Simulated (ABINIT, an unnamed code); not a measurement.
# Excitons of RbCl (Pm-3m): kernels and approximations, part 3 of 3

Aim: the absorption spectrum of RbCl (Pm-3m) with electron-hole interaction, and what each part of the kernel does.

ABINIT 10.8.3.22 (patched build) and the unnamed code; LDA and many-body steps on it, plane waves. Known limits of the many-body steps: not at the basis limit; no spin-orbit coupling; coarse k mesh; bindings not settled in the k mesh.

So far. Step 13 (Empty states on the mesh, 4×4×4 mesh, 22 bands): On this mesh the gap is 4.802 eV.

## Step 14: Denser, shifted k mesh (4×4×4)

This step: Bethe-Salpeter equation on LDA with a scissors shift, plane waves, norm-conserving pseudopotentials.

Input file run.abi:

```
acell 3*1.0 Angstrom
rprim 
  3.935970510000 0.000000000000 0.000000000000
  0.000000000000 3.935970510000 0.000000000000
  0.000000000000 0.000000000000 3.935970510000
ntypat 2
znucl 37 17
natom 2
typat 1 2
xred 
  0.000000000000 0.000000000000 0.000000000000
  0.500000000000 0.500000000000 0.500000000000
pp_dirpath "pseudos"
pseudos "Rb.upf, Cl.upf"
ecut 24
ngkpt 4 4 4
nshiftk 1
shiftk 0.11 0.21 0.31
kptopt 3
chksymbreak 0
istwfk *1
occopt 1
irdwfk 1
optdriver 99
bs_calctype 1
mbpt_sciss 2.751 eV
bs_loband 6
nband 14
bs_exchange_term 1
bs_coulomb_term 21
bs_coupling 0
bs_algorithm 2
bs_freq_mesh 0 14 0.1 eV
zcut 0.15 eV
ecuteps 3
ecutwfn 12
inclvkb 2
mdf_epsinf 2.73
irdden 1
bs_haydock_niter 300
bs_haydock_tol -0.02 0
indata_prefix "in"
outdata_prefix "out"
tmpdata_prefix "tmp"
```

Command:

```bash
abinit run.abi > log
```

Numbers of over 12 decimals in the logs are rounded to 6 here.

What it wrote:

```text
.Version 10.8.3.22 of ABINIT. v10.8.2 released Aug 2026.

 Symmetries : space group Pm -3 m (#221); Bravais cP (primitive cubic)
[... echo of the input left out ...]
== DATASET  1 ==================================================================
-   mpi_nproc: 1, omp_nthreads: -1 (-1 if OMP is not activated)

--- !DatasetInfo
iteration_state: {dtset: 1, }
dimensions: {natom: 2, nkpt: 64, mband: 14, nsppol: 1, nspinor: 1, nspden: 1, mpw: 829, }
cutoff_energies: {ecut:  12.0, pawecutdg:  -1.0, }
[...]
0.1000   2.3158   0.0007   1.9777   0.0003   2.1665   0.0005
   0.2000   2.3165   0.0013   1.9780   0.0005   2.1670   0.0009
[...]
0.8000   2.3299   0.0054   1.9831   0.0021   2.1763   0.0038
   0.9000   2.3337   0.0061   1.9846   0.0024   2.1790   0.0043

== END DATASET(S) ==============================================================
================================================================================

 -outvars: echo values of variables after computation  --------
           etotal      0.0000000000E+00
            nband          14
             nkpt          64
          spgroup         221
 [... the other variables as echoed above ...]

 Calculation completed.
```

This step gave:

```
direct gap of the transition levels : 7.638 eV
transitions in the window           : 1152
Coulomb term of one mesh cell       : 0.9514 eV
```

The ε₂ has structure finer than the step of the table below, so its rows give means over 0.5 eV, whole bins alone (the curve runs from 0 to 13.9 eV). Peaks (eV: height): BSE 6.70: 2.88, 8.00: 3.85, 8.60: 4.57, 10.50: 2.63, 11.50: 3.62; no electron-hole interaction 10.00: 4.23, 12.60: 4.38; Kohn-Sham, no shift 7.20: 4.24, 9.80: 4.35.

Mean over the three Cartesian directions of q; broadening 0.15 eV; transition window only. Limits: finite bands, cutoff and mesh; no spin-orbit coupling; coarse k mesh; exciton not shown settled in the k mesh. ε₂ against photon energy; means over each step:

| photon energy (eV) | BSE | no electron-hole interaction | Kohn-Sham, no shift |
| --- | --- | --- | --- |
| 0.5 | 0.00234 | 0.00130 | 0.00333 |
| 1.0 | 0.00480 | 0.00263 | 0.00691 |
| 1.5 | 0.00745 | 0.00403 | 0.0109 |
| 2.0 | 0.0105 | 0.00557 | 0.0157 |
| 2.5 | 0.0142 | 0.00730 | 0.0219 |
| 3.0 | 0.0188 | 0.00930 | 0.0304 |
| 3.5 | 0.0249 | 0.0116 | 0.0436 |
| 4.0 | 0.0335 | 0.0145 | 0.0695 |
| 4.5 | 0.0466 | 0.0181 | 0.181 |
| 5.0 | 0.0690 | 0.0229 | 0.525 |
| 5.5 | 0.116 | 0.0295 | 0.632 |
| 6.0 | 0.280 | 0.0395 | 1.07 |
| 6.5 | 1.71 | 0.0569 | 2.18 |
| 7.0 | 1.74 | 0.101 | 3.88 |
| 7.5 | 2.66 | 0.406 | 3.81 |
| 8.0 | 3.45 | 0.519 | 3.42 |
| 8.5 | 3.65 | 0.813 | 2.80 |
| 9.0 | 2.29 | 1.51 | 2.49 |
| 9.5 | 1.85 | 3.09 | 3.37 |
| 10.0 | 2.05 | 4.06 | 3.78 |
| 10.5 | 2.34 | 3.55 | 2.24 |
| 11.0 | 2.03 | 3.18 | 1.40 |
| 11.5 | 3.40 | 2.59 | 0.702 |
| 12.0 | 2.23 | 2.63 | 0.236 |
| 12.5 | 1.42 | 4.06 | 0.100 |
| 13.0 | 0.985 | 2.96 | 0.0605 |
| 13.5 | 0.460 | 1.72 | 0.0432 |

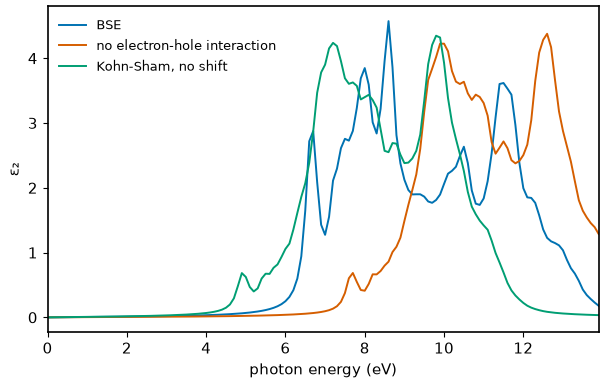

ε₂ against photon energy.

## Step 15: Window without empty bands

run.abi: that of step 14 with these lines changed.

```diff
@@ -15,6 +15,6 @@
 ecut 24
-ngkpt 4 4 4
+ngkpt 2 2 2
 nshiftk 1
-shiftk 0.11 0.21 0.31
-kptopt 3
+shiftk 0 0 0
+kptopt 1
 chksymbreak 0
@@ -27,16 +27,13 @@
 bs_loband 6
-nband 14
+nband 8
 bs_exchange_term 1
-bs_coulomb_term 21
+bs_coulomb_term 11
 bs_coupling 0
-bs_algorithm 2
-bs_freq_mesh 0 14 0.1 eV
+bs_algorithm 1
+bs_freq_mesh 0 10 0.1 eV
 zcut 0.15 eV
-ecuteps 3
+ecuteps 3.6
 ecutwfn 12
 inclvkb 2
-mdf_epsinf 2.73
-irdden 1
-bs_haydock_niter 300
-bs_haydock_tol -0.02 0
+irdscr 1
 indata_prefix "in"
```

Command:

```bash
abinit run.abi > log
```

What it wrote:

```text
.Version 10.8.3.22 of ABINIT. v10.8.2 released Aug 2026.

 Symmetries : space group Pm -3 m (#221); Bravais cP (primitive cubic)
================================================================================
 Values of the parameters that define the memory need of the present run
     intxc =       0    ionmov =       0      iscf =       7    lmnmax =       6
     lnmax =       6     mgfft =      24  mpssoang =       3    mqgrid =    3001
     natom =       2  nloc_mem =       1    nspden =       1   nspinor =       1
    nsppol =       1      nsym =      48    n1xccc =    2501    ntypat =       2
    occopt =       1   xclevel =       1
-    mband =           8        mffmem =           1         mkmem =           4
       mpw =         840          nfft =       13824          nkpt =           4
================================================================================
  Rough estimation (10% accuracy) of disk space for files :
================================================================================

--------------------------------------------------------------------------------
------------- Echo of variables that govern the present computation ------------
--------------------------------------------------------------------------------
 -outvars: echo values of preprocessed input variables --------
            acell      1.8897261259E+00  1.8897261259E+00  1.8897261259E+00 Bohr

     bs_algorithm           1
     bs_freq_mesh      0.00000000E+00  3.67493222E-01  3.67493222E-03 Hartree
        bs_loband           6
      chksymbreak           0
             ecut      1.20000000E+01 Hartree
          ecuteps      3.60000000E+00 Hartree
          ecutwfn      1.20000000E+01 Hartree
-          fftalg         112
           irdscr           1
[...]
--- Pseudopotential description ------------------------------------------------
- Rb Generated using ONCVPSP code by D. R. Hamann
- 37.00000   9.00000  180309                  znucl, zion, pspdat
12 -1012 2 -1 2226                            pspcod,pspxc,lmax,lloc,mmax
     nproj     2     2     2
  pspatm : epsatm=   34.43095479
         --- l  ekb(1:nproj) -->
[...]
pspatm: atomic psp has been read  and splines computed

- Cl Generated using ONCVPSP code by D. R. Hamann
- 17.00000   7.00000  180309                  znucl, zion, pspdat
12 -1012 2 -1 1016                            pspcod,pspxc,lmax,lloc,mmax
     nproj     2     2     2
  pspatm : epsatm=    8.88507506
         --- l  ekb(1:nproj) -->
[...]
1    3.854313    1.104197
             2   -2.920207   -0.831515
 pspatm: atomic psp has been read  and splines computed

   6.93056478E+02                                ecore*ucvol(ha*bohr**3)
--------------------------------------------------------------------------------

 ==== K-mesh for the wavefunctions ====
 Number of points in the irreducible wedge :     4
 Reduced coordinates and weights :

     1)     0.00000000E+00  0.00000000E+00  0.00000000E+00       0.12500
     2)     5.00000000E-01  0.00000000E+00  0.00000000E+00       0.37500
     3)     5.00000000E-01  5.00000000E-01  0.00000000E+00       0.37500
[...]
Together with 48 symmetry operations and time-reversal symmetry
 yields     8 points in the full Brillouin Zone.

 ==== Q-mesh for the screening function ====
 Number of points in the irreducible wedge :     4
 Reduced coordinates and weights :

[...]
3)     5.00000000E-01  5.00000000E-01  0.00000000E+00       0.37500
     4)     5.00000000E-01  5.00000000E-01  5.00000000E-01       0.12500

 Together with 48 symmetry operations and time-reversal symmetry
 yields     8 points in the full Brillouin Zone.

--- !ERROR
message: |
    BSp%nbnds cannot be smaller than homo
    while BSp%nbnds = 8 and Dtset%nelect =    16.00

--- from the log ---
BSp%nbnds cannot be smaller than homo
    while BSp%nbnds = 8 and Dtset%nelect =    16.00
```

The run stopped with an error.

The program's words: BSp%nbnds cannot be smaller than homo while BSp%nbnds = 8 and Dtset%nelect =    16.00

The fault put into this input: window without empty bands.

## Step 16: The runs together

| run | mesh | transitions | broadening (eV) | direct gap (eV) | lowest state (eV) | binding (eV) | mesh cell's term (eV) | tallest peak (eV) | height |
| --- | --- | --- | --- | --- | --- | --- | --- | --- | --- |
| excitons | 2×2×2 | 96 | 0.15 | 7.371 | 5.837 | 1.534 | 1.682 | 5.80 | 10.5 |
| triplet (no exchange term) | 2×2×2 | 72 | 0.15 | 7.371 | 5.720 | 1.651 | 1.682 | - | - |
| beyond Tamm-Dancoff | 2×2×2 | 72 | 0.15 | 7.371 | 5.840 | 1.531 | 1.682 | 5.80 | 9.61 |
| RPA with local fields (no direct term) | 2×2×2 | 96 | 0.15 | 7.371 | - | - | - | 9.60 | 8.57 |
| model screening | 2×2×2 | 96 | 0.15 | 7.371 | - | - | 1.903 | 5.70 | 9.51 |
| denser, shifted k mesh (4×4×4) | 4×4×4 | 1152 | 0.15 | 7.638 | - | - | 0.951 | 8.60 | 4.57 |
| denser, shifted k mesh (4×4×4) | 4×4×4 | 1152 | 0.15 | 7.638 | - | - | 0.951 | 8.60 | 4.57 |

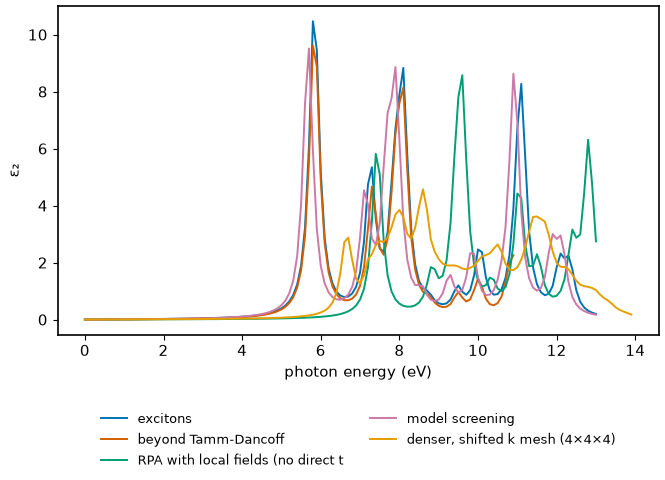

The spectra of the runs.

## Step 17: Summary of results

| Quantity | Value |
| --- | --- |
| excitons | lowest state 5.837 eV (not settled in the k mesh) |
| triplet (no exchange term) | lowest state 5.720 eV (not settled in the k mesh) |
| beyond Tamm-Dancoff | lowest state 5.840 eV (not settled in the k mesh) |
| RPA with local fields (no direct term) | tallest peak 9.6 eV |
| model screening | tallest peak 5.7 eV |
| denser, shifted k mesh (4×4×4) | tallest peak 8.6 eV |
| denser, shifted k mesh (4×4×4) | tallest peak 8.6 eV |

**Reading.** On the 2×2×2 mesh the lowest exciton lies at 5.837 eV, 1.534 eV below the direct gap; one cell of the mesh carries a screened Coulomb term of 1.68 eV, so this binding is not shown settled. Triplet (no exchange term), against «excitons (2×2×2)»: the lowest state moves by −0.117 eV (keys changed: nband, bs_exchange_term and bs_freq_mesh). Triplets are dark. Beyond Tamm-Dancoff, against «excitons (2×2×2)»: the lowest state stays within 0.01 eV (keys changed: nband, bs_coupling and bs_freq_mesh). RPA with local fields (no direct term), against «excitons (2×2×2)»: the tallest peak goes from 5.80 eV to 9.60 eV (keys changed: bs_coulomb_term, bs_algorithm, bs_haydock_niter and bs_haydock_tol). Model screening, against «excitons (2×2×2)»: the tallest peak goes from 5.80 eV to 5.70 eV (keys changed: bs_coulomb_term, bs_algorithm, irdscr, mdf_epsinf, irdden, bs_haydock_niter and bs_haydock_tol). Denser, shifted k mesh (4×4×4), against «model screening (2×2×2)»: the tallest peak goes from 5.70 eV to 8.60 eV (keys changed: ngkpt, shiftk, kptopt, nband, bs_freq_mesh, ecuteps and the band window). Denser, shifted k mesh (4×4×4), against «denser, shifted k mesh (4×4×4)»: the tallest peak stays. For «beyond Tamm-Dancoff» the program prints the energy to 0.01 eV alone, so further digits and smaller shifts mean nothing. A rigid shift treats all transitions alike. In the G0W0 table the openings from the upper filled bands to the empty bands at the same k run from +2.75 to +3.09 eV (median +2.98), where the shift is +2.75 eV, so peaks stand off by such differences. Lines within a few meV of each other can be one level split by numerical noise, or distinct levels. Screening is static and electronic alone, and only transitions inside the band window count. The 2×2×2 mesh is coarse for this cell, which bears on the long-range parts of exchange and screening. The many-body steps are scalar-relativistic: spin-orbit coupling is not in them.

[Paths, hosts, dates, memory and timing lines, banners, echoed tables and standing remarks are left out of the program output.]

[Logs are printed without paths, hosts, clocks, repeated set-up lines and the standing remarks that a program may print on its own settings, such as how far it seeks lower states.]

[Runs of the session that timed out or met a known fault of the program may be left out.]

[Hosts, paths, dates, database ids (printed as entryN), source tags and the programs' standing remarks are cut or masked in the printed files.]

[G0W0 gaps are taken among the corrected bands and points alone; a level outside them can change the order at an edge.]

[Where the unnamed code stands beside ABINIT at settings called matched, ABINIT's density can come from a denser mesh and the files from another edition; pairs whose starting gaps differed by over 0.03 eV were left out, so agreement reads better than it is.]
